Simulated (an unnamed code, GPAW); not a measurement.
# MoS2 (model structure): what the settings do to the optical spectrum

How far do the settings move the optical read-outs of MoS2 (model structure)? The cell was made here by substitution or stacking, whether or not such a phase is known. The cell is first relaxed with the unnamed code.

Calculated with GPAW 26.7.0; DFT, LDA, plane-wave PAW (GPAW data sets), scalar-relativistic, RPA, optical limit.

### Step 1. The structure

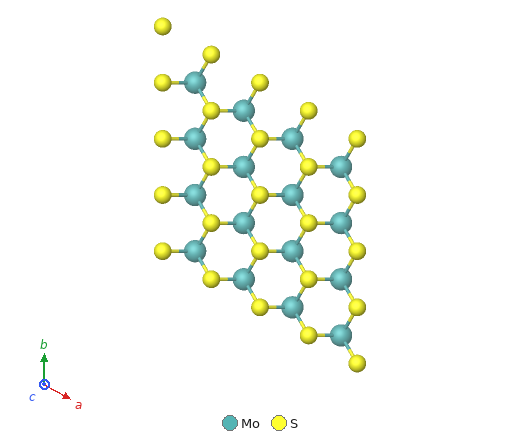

The starting structure, seen from above (molybdenum teal, sulfur yellow). 4×4×1 cells are drawn. Bonds to atoms that aren't drawn are left out. Some periodic images of atoms are drawn too.

The cell holds 3 atoms: 1 Mo and 2 S. Its edges and angles: a = 3.122 Å, b = 3.122 Å, c = 29.917 Å, α = 90.0°, β = 90.0°, γ = 120.0°. All W replaced by Mo in a single layer of WS2. Vacuum lies along c. The height across the vacuum is the one that the program set for its solve, not the one typed.

### Step 2. Relaxation

The structure was built or cut out here, so it is relaxed before any spectrum is computed.

This step: DFT, LDA, plane-wave PAW, default files, scalar-relativistic, relaxation (unnamed code).

input.yaml

```yaml
crystal:
  lattice:
    - [3.1218999099, 2.9e-09, 0.0]
    - [-1.5609499575, 2.7036446286, 0.0]
    - [0.0, 0.0, 19.11892362]
  atoms:
    - { symbol: Mo, position: [0.6666666667, 0.3333333333, 0.5] }
    - { symbol: S, position: [0.0, 0.0, 0.5799877] }
    - { symbol: S, position: [0.0, 0.0, 0.4200123] }
  periodic: [true, true, false]
kpoints:
  mp_grid: { grid: [8, 8, 1] }
scf:
  occupations: { method: fermi_dirac, width: 0.05 }
hamiltonian:
  xc: lda
output:
  forces: true
  stress: true
relax:
  f_tol: 0.02
  max_steps: 50
  cell: {}
```

Command:

```bash
dft run input.yaml --threads 1 --pin off --max-ram 4096MiB --backend cpu --events-out ev --progress --plain --runs-dir out
```

Numbers of over 12 decimals in the logs are rounded to 6 here.

The log of the run:

```text
[...]
cell:  # Å, volume = 252.0920 Å³
    - [3.119280, 2.919791237061952e-9, 0.0]
    - [-1.559640, 2.701376, 0.0]
    - [0.0, 0.0, 29.917115]
  atoms:
    - { symbol: Mo, position: [0.666667, 0.333333, 0.319532] }
    - { symbol: S, position: [-4.317533984832897e-17, -1.2335811382928862e-17, 0.371449] }
    - { symbol: S, position: [-4.317533984832897e-17, -1.2335811382928862e-17, 0.267614] }
[key lines of the parts left out:]
SCF converged after 6 iterations
Free energy (F): -6584.777208 eV
Fermi energy:    -5.221389 eV
P = ½ c Tr σ = 0.0307 N/m
```

It took 11 s on 1 thread of Arm Neoverse V2, shared host; peak memory 0.36 GiB.

With the open boundary the program solves in a cell lengthened to 29.9 Å along the normal; volumes below are of that cell.

Step by step:

```csv
step,energy less that of the first step (eV),largest force component (eV/Å),volume (Å³)
1,0.0000,0.4712,252.52
2,-0.0075,0.1918,250.31
3,-0.0107,0.0030,252.09
4*,-0.0107,0.0030,252.09
```

Relaxation steps marked * repeat the geometry before them on a plane-wave basis chosen anew for their cell, so energy and pressure can jump there.

The run keeps the 12 symmetry operations that it works with, so distortions that break them were not tested.

```csv
cell as run,before,after,change
a (Å),3.122,3.119,-0.1 %
b (Å),3.122,3.119,-0.1 %
```

The atoms that moved most (Å, along periodic axes as changes of fractional coordinates times the final cell, across vacuum about the mean position):

```csv
atom,dx,dy,dz,length
S3,0.000,0.000,-0.024,0.024
S2,0.000,0.000,0.024,0.024
```

Final coordinates:

```
Mo S
1.0
     3.11928    0.00000    0.00000
    -1.55964    2.70138    0.00000
     0.00000    0.00000   29.91711
Mo S
1 2
Cartesian
  1.5596 0.9005 9.5595
  0.0000 0.0000 11.1127
  0.0000 0.0000 8.0062
```

The relaxation ends with a largest force component of 0.0030 eV/Å.

### Step 3. Ground state

The self-consistent density comes first; it also tells whether there is a gap, which decides the occupations and the need for a Drude term.

This step: DFT, LDA, plane-wave PAW (GPAW data sets), scalar-relativistic, ground state (GPAW 26.7.0).

The cell differs from the one that the last finished run ended in (c 29.917 → 19.119 Å).

gs.py

```python
from ase import Atoms
from ase.dft.bandgap import bandgap
from gpaw import GPAW, PW, FermiDirac

atoms = Atoms(['Mo', 'S', 'S'],
              cell=[[3.119280259981, 0.000000002893, 0.000000000000],
                    [-1.559640132496, 2.701375945220, 0.000000000000],
                    [0.000000000000, 0.000000000000, 19.118923620000]],
              scaled_positions=[[0.666666666667, 0.333333333333, 0.500000000000],
                                [1.000000000000, 1.000000000000, 0.581240188100],
                                [1.000000000000, 1.000000000000, 0.418759811900]],
              pbc=[True, True, False])
atoms.calc = GPAW(mode=PW(500), xc='LDA', kpts={'size': (8, 8, 1), 'gamma': True},
                  occupations=FermiDirac(0.05), maxiter=150, txt='gs.txt')
print('energy (eV)', atoms.get_potential_energy())
print('Fermi level (eV)', atoms.calc.get_fermi_level())
print('valence electrons', atoms.calc.get_number_of_electrons())
print('gap (eV)', bandgap(atoms.calc, output=None)[0])
print('direct gap (eV)', bandgap(atoms.calc, direct=True, output=None)[0])
atoms.calc.write('gs.gpw')
```

Command:

```bash
OMP_NUM_THREADS=1 python gs.py
```

The log of the run:

```text
__  _  _
 | _ |_)|_||  |
 |__||  | ||/\| - 26.7.0

Versions:
  Python: 3.12.14
  ASE:    3.29.0
  Numpy:  2.5.5
  Scipy:  1.18.1
  Libxc:  7.0.0

Input parameters:
  mode=PW(ecut=500.0),
  kpts=MonkhorstPack(size=(8, 8, 1), gamma=True),
  maxiter=150,
  occupations=Occupations(name='fermi-dirac', width=0.05, fixmagmom=False),
  xc=XC(name='LDA')

Diagonalizing LCAO Hamiltonian
Converting LCAO to pw mode

         S

[...]
|         18 |         4.112 |     0.000 |
|         19 |         4.697 |     0.000 |

Gap: 2.140 eV
Transition (v -> c):
  (s=0, k=0, n=12, [0.00, 0.00, 0.00]) -> (s=0, k=6, n=13, [0.38, 0.38, 0.00])
Direct/indirect transitions are different
Direct gap: 2.165 eV
Transition at: (s=0, k=6, n=12, [0.38, 0.38, 0.00])
vacuum-level: 4.457  # V

--- standard output ---
energy (eV) -24.745322
Fermi level (eV) -0.770425
valence electrons 26.0
gap (eV) 2.140429
direct gap (eV) 2.164726
[key lines of the parts left out:]
Converged in 10 steps
Free energy:     -24.745322
dipole moment: (-7.045944, -19.008766, 0.000006)  # |e|*Ang
```

Read-outs, printed or worked out from the files:

| Quantity | Value |
| --- | --- |
| energy | -24.75 eV |
| Fermi energy | -0.7704 eV |
| gap on the k-mesh | 2.140 eV |
| direct gap on the mesh | 2.165 eV |
| electrons | 26 |

There is a gap, 2.14 eV on this mesh (points off the mesh can give less), so no carriers' term is needed.

### Step 4. Bands for the response

The response needs many more empty bands than the density does.

This step: DFT, LDA, plane-wave PAW (GPAW data sets), scalar-relativistic, bands at fixed density (GPAW 26.7.0).

nscf.py

```python
from ase.dft.bandgap import bandgap
from gpaw import GPAW, FermiDirac

calc = GPAW('gs.gpw').fixed_density(kpts={'size': (24, 24, 1), 'gamma': True}, nbands=51, convergence={'bands': 45},
                                    occupations=FermiDirac(0.001), txt='nscf.txt')
print('gap (eV)', bandgap(calc, output=None)[0])
print('direct gap (eV)', bandgap(calc, direct=True, output=None)[0])
print('top band over the Fermi level (eV)', min(calc.get_eigenvalues(kpt=k)[44] for k in range(len(calc.get_ibz_k_points()))) - calc.get_fermi_level())
calc.write('full.gpw', mode='all')
```

Command:

```bash
OMP_NUM_THREADS=1 python nscf.py
```

The log of the run:

```text
Diagonalizing LCAO Hamiltonian
Converting LCAO to pw mode
convergence criteria:
- Maximum integral of absolute [eigenst]ate change: 4e-08 eV^2 / valence electron
maximum number of iterations: 150

SCF iterations
|iter     |      energy | eigst |  dens |
|iter:   1||             | +3.43 |       |
|iter:   2||             | +2.08 |       |
|iter:   3||             | +1.19 |       |
[...]
|iter:  14||             | -6.75 |       |
|iter:  15||             | -7.15 |       |
|iter:  16||             | -7.51c|       |
SCF steps: 16
  __  _  _
 | _ |_)|_||  |
 |__||  | ||/\| - 26.7.0

Versions:
  Python: 3.12.14
  ASE:    3.29.0
  Numpy:  2.5.5
  Scipy:  1.18.1
  Libxc:  7.0.0

Input parameters:
  mode=PW(ecut=500.0),
  convergence={'bands': 45},
  gpts=array([ 18,  18, 100]),
  kpts=MonkhorstPack(size=(24, 24, 1), gamma=True),
  maxiter=150,
  nbands=51,
  occupations=Occupations(name='fermi-dirac', width=0.001, fixmagmom=False),
  parallel={},
  xc=XC(name='LDA')

--- standard output ---
gap (eV) 1.849184
direct gap (eV) 1.849184
top band over the Fermi level (eV) 17.642809
```

Numbers from this step:

```
gap on the k-mesh      : 1.849 eV
direct gap on the mesh : 1.849 eV
```

### Step 5. Dielectric function, RPA

Transitions between filled and empty bands, summed over the zone, give the optical response, so mesh, band count and broadening shape it.

The induced potential is part of this response.

This step: DFT, LDA, plane-wave PAW (GPAW data sets), scalar-relativistic, RPA, optical limit (GPAW 26.7.0).

df.py

```python
from gpaw.response.df import DielectricFunction

df = DielectricFunction('full.gpw', frequencies={'type': 'nonlinear', 'domega0': 0.03, 'omega2': 8},
                        ecut=30,
                        eta=0.15,
                        nbands=45,
                        truncation='2D',
                        txt='df.txt')
for direction in ['x', 'z']:
    df.get_polarizability(xc='RPA', direction=direction, filename=f'df_{direction}.csv')
```

Command:

```bash
OMP_NUM_THREADS=1 python df.py
```

The log of the run:

```text
Using integrator: PointIntegrator
NonLinearFrequencyDescriptor(from 0.000 to 86.247 eV, 527 points)
Nonperiodic BCs:  [False False  True]
Using integrator: PointIntegrator
NonLinearFrequencyDescriptor(from 0.000 to 86.247 eV, 527 points)
Nonperiodic BCs:  [False False  True]

Calculating chi0 body with:
    Ground state adapter containing:
    Number of spins: 1
    Number of kpoints: 576
    Number of irreducible kpoints: 61
    Number of completely occupied states: 13
    Number of partially occupied states: 13

    Linear response parametrization:
    q_c: [0.0, 0.0, 0.0]
[...]
Calculating chi0 optical extensions with:
    Ground state adapter containing:
    Number of spins: 1
    Number of kpoints: 576
    Number of irreducible kpoints: 61
    Number of completely occupied states: 13
    Number of partially occupied states: 13

    Linear response parametrization:
    Number of frequency points: 527
    Planewave cutoff: 30.0
    Number of bands: 45
    Number of planewaves: 71
    Broadening (eta): 0.15
Integrating chi0 head and wings.

Symmetries of q_c:
    Direct symmetries (Uq -> q): 12
    Indirect symmetries (TUq -> q): 12
In total 24 allowed symmetries.

61 groups of equivalent kpoints. 89.409722% reduction.

Integral kind: spectral function wings
```

Numbers from this step:

* static polarisability along x: 6.118 Å
* strongest absorbance peak: 2.936 eV
* peak absorbance: 17.77 %

The absorbance of the free sheet, E ∥ x has structure finer than the step of the table below, so its rows give means over 1 eV, whole bins alone (the curve runs from 0 to 17.6 eV). Peaks (eV: height): 2.9: 17.8, 4.4: 16.4, 10.9: 14.0.

Values under the direct gap are tails of Lorentzian lines. Table of absorbance of the free sheet, E ∥ x by photon energy; means over each step:

```csv
photon energy (eV),"absorbance of the free sheet, E ∥ x (%)"
1,0.164
2,2.94
3,15.0
4,15.6
5,13.7
6,12.2
7,10.3
8,7.20
9,7.26
10,9.14
11,13.1
12,10.4
13,8.38
14,7.95
15,6.73
16,5.86
17,4.79
```

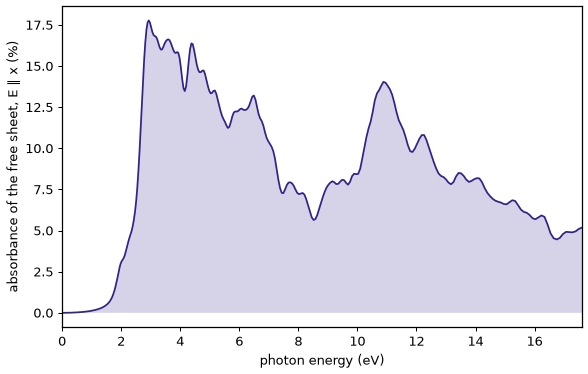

Absorbance of the free sheet, E ∥ x, plotted against photon energy.

### Step 6. Fewer bands

Transitions reach only as high as the empty bands summed, and the bands left out also lower the static response.

Changes to df.py since step 5:

```diff
@@ -5,6 +5,6 @@
                         eta=0.15,
-                        nbands=45,
+                        nbands=23,
                         truncation='2D',
                         txt='df.txt')
-for direction in ['x', 'z']:
+for direction in ['x']:
     df.get_polarizability(xc='RPA', direction=direction, filename=f'df_{direction}.csv')
```

Command:

```bash
OMP_NUM_THREADS=1 python df.py
```

The log of the run:

```text
Using integrator: PointIntegrator
NonLinearFrequencyDescriptor(from 0.000 to 72.933 eV, 510 points)
Nonperiodic BCs:  [False False  True]
Using integrator: PointIntegrator
NonLinearFrequencyDescriptor(from 0.000 to 72.933 eV, 510 points)
Nonperiodic BCs:  [False False  True]

Calculating chi0 body with:
    Ground state adapter containing:
    Number of spins: 1
    Number of kpoints: 576
    Number of irreducible kpoints: 61
    Number of completely occupied states: 13
    Number of partially occupied states: 13

    Linear response parametrization:
    q_c: [0.0, 0.0, 0.0]
[...]
Calculating chi0 optical extensions with:
    Ground state adapter containing:
    Number of spins: 1
    Number of kpoints: 576
    Number of irreducible kpoints: 61
    Number of completely occupied states: 13
    Number of partially occupied states: 13

    Linear response parametrization:
    Number of frequency points: 510
    Planewave cutoff: 30.0
    Number of bands: 23
    Number of planewaves: 71
    Broadening (eta): 0.15
Integrating chi0 head and wings.

Symmetries of q_c:
    Direct symmetries (Uq -> q): 12
    Indirect symmetries (TUq -> q): 12
In total 24 allowed symmetries.

61 groups of equivalent kpoints. 89.409722% reduction.

Integral kind: spectral function wings
```

Numbers from this step:

```
static polarisability along x : 5.942 Å
strongest absorbance peak     : 2.940 eV
peak absorbance               : 17.70 %
```

The runs together. Table of absorbance of the free sheet by photon energy; read off at these points:

```csv
photon energy (eV),base run (%),fewer bands (%)
0.0,0,0
1.0,0.126,0.125
2.0,3.06,3.01
3.0,17.5,17.4
4.0,15.2,15.3
4.4,16.4,16.4
5.0,13.4,13.5
6.0,12.3,-
6.5,13.2,-
7.0,10.4,-
8.0,7.25,-
9.0,7.74,-
10.0,8.44,-
11.0,13.9,-
12.0,10.2,-
13.0,8.11,-
14.0,8.16,-
15.0,6.61,-
16.0,5.71,-
17.0,4.84,-
```

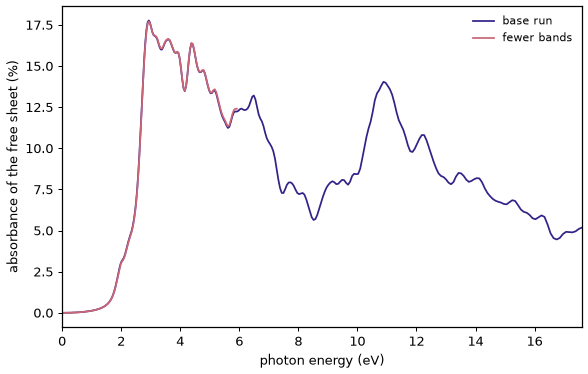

Absorbance of the free sheet, plotted against photon energy.

The static polarisability goes from 6.12 to 5.94 Å and the strongest peak stays at 2.94 eV.

### Step 7. Tetrahedron sum

Tetrahedron integration interpolates energies linearly between mesh points.

Changes to df.py since step 6:

```diff
@@ -5,4 +5,5 @@
                         eta=0.15,
-                        nbands=23,
+                        nbands=45,
                         truncation='2D',
+                        integrationmode='tetrahedron integration',
                         txt='df.txt')
```

Command:

```bash
OMP_NUM_THREADS=1 python df.py
```

The log of the run:

```text
Using integrator: TetrahedronIntegrator
NonLinearFrequencyDescriptor(from 0.000 to 86.247 eV, 527 points)
Nonperiodic BCs:  [False False  True]
Using integrator: TetrahedronIntegrator
NonLinearFrequencyDescriptor(from 0.000 to 86.247 eV, 527 points)
Nonperiodic BCs:  [False False  True]

Calculating chi0 body with:
    Ground state adapter containing:
    Number of spins: 1
    Number of kpoints: 576
    Number of irreducible kpoints: 61
    Number of completely occupied states: 13
    Number of partially occupied states: 13

    Linear response parametrization:
    q_c: [0.0, 0.0, 0.0]
    Number of frequency points: 527
    Planewave cutoff: 30.0
    Number of bands: 45
    Number of planewaves: 71
    Broadening (eta): 0.15

Integrating chi0 body.

Symmetries of q_c:
    Direct symmetries (Uq -> q): 12
    Indirect symmetries (TUq -> q): 12
In total 24 allowed symmetries.

61 groups of equivalent kpoints. 89.409722% reduction.

--- standard output ---
[traceback left out]
ValueError: operands could not be broadcast together with shapes (0,) (3,)
```

The run ended with an error.

The program's message: “ValueError: operands could not be broadcast together with shapes (0,) (3,)”

### Step 8. Local-field cutoff, 130 eV

Against the failed run before it, this one has the screening cutoff changed.

The size of the dielectric matrix is changed.

df.py

```python
from gpaw.response.df import DielectricFunction

df = DielectricFunction('full.gpw', frequencies={'type': 'nonlinear', 'domega0': 0.03, 'omega2': 8},
                        ecut=130,
                        eta=0.15,
                        nbands=45,
                        truncation='2D',
                        txt='df.txt')
for direction in ['z']:
    df.get_polarizability(xc='RPA', direction=direction, filename=f'df_{direction}.csv')
```

Command:

```bash
OMP_NUM_THREADS=1 python df.py
```

The log of the run:

```text
Using integrator: PointIntegrator
NonLinearFrequencyDescriptor(from 0.000 to 86.247 eV, 527 points)
Nonperiodic BCs:  [False False  True]
Using integrator: PointIntegrator
NonLinearFrequencyDescriptor(from 0.000 to 86.247 eV, 527 points)
Nonperiodic BCs:  [False False  True]

Calculating chi0 body with:
    Ground state adapter containing:
    Number of spins: 1
    Number of kpoints: 576
    Number of irreducible kpoints: 61
    Number of completely occupied states: 13
    Number of partially occupied states: 13

    Linear response parametrization:
    q_c: [0.0, 0.0, 0.0]
[...]
Calculating chi0 optical extensions with:
    Ground state adapter containing:
    Number of spins: 1
    Number of kpoints: 576
    Number of irreducible kpoints: 61
    Number of completely occupied states: 13
    Number of partially occupied states: 13

    Linear response parametrization:
    Number of frequency points: 527
    Planewave cutoff: 130.0
    Number of bands: 45
    Number of planewaves: 509
    Broadening (eta): 0.15
Integrating chi0 head and wings.

Symmetries of q_c:
    Direct symmetries (Uq -> q): 12
    Indirect symmetries (TUq -> q): 12
In total 24 allowed symmetries.

61 groups of equivalent kpoints. 89.409722% reduction.

Integral kind: spectral function wings
```

The runs together. The Im polarisability per area by photon energy; read off at these points:

```csv
photon energy (eV),base run (Å),"local-field cutoff, 130 eV (Å)"
0.0,0,0
2.0,0.00106,0.00105
4.0,0.0118,0.0117
6.0,0.0317,0.0325
8.0,0.0632,0.0626
9.1,0.0917,0.0930
10.0,0.0748,0.0766
12.0,0.0983,0.103
14.0,0.115,0.124
16.0,0.189,0.202
```

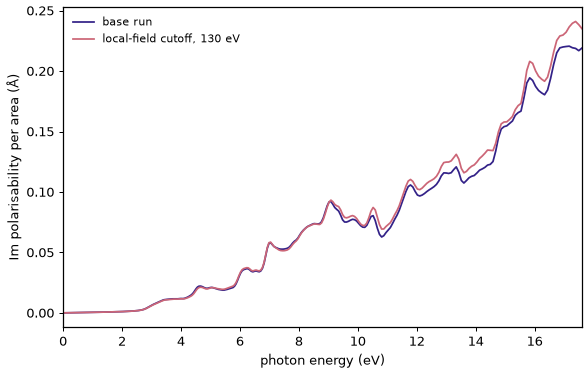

Im polarisability per area, plotted against photon energy.

The Im polarisability per area (base run) has a distinct peak at 9.09 eV. 

### Step 9. Summary of results

| Property | Result |
| --- | --- |
| static polarisability along x | 6.12 Å |
| strongest absorbance peak | 2.94 eV |
| peak absorbance | 17.8 % |

In words: The static polarisability moves in “fewer bands” (-3 %). In the base run the highest peak of the absorbance is 17.8 % of normally incident light, at 2.94 eV (E ∥ x, up to 18 eV). Excitons and phonon-assisted transitions are missing; LDA gaps are as a rule too small, which pulls the onset down and the polarisability up. The sum runs over mesh points, so small or evenly spaced maxima can still be ripples of the mesh. The curves end at 18 eV, about where the summed bands run out. GPAW gives the polarisability directly, with the Coulomb interaction cut off across the sheet. In this version of GPAW the matrix elements of the optical limit are incomplete, which can lower ε − 1 by up to a tenth where first-row anions or d states rule, and shift it by more in d metals. Besides steps told in other documents, this task had 1 step that the program refused or didn't finish; those not told in a step above aren't shown.

[Machine, clock and banner lines and Python warnings are left out of the logs.]

[Logs are printed without paths, hosts, clocks, repeated set-up lines and the standing remarks that a program may print on its own settings, such as how far it seeks lower states.]

[Hosts, paths, dates, database ids (printed as entryN), source tags and the programs' standing remarks are cut or masked in the printed files.]
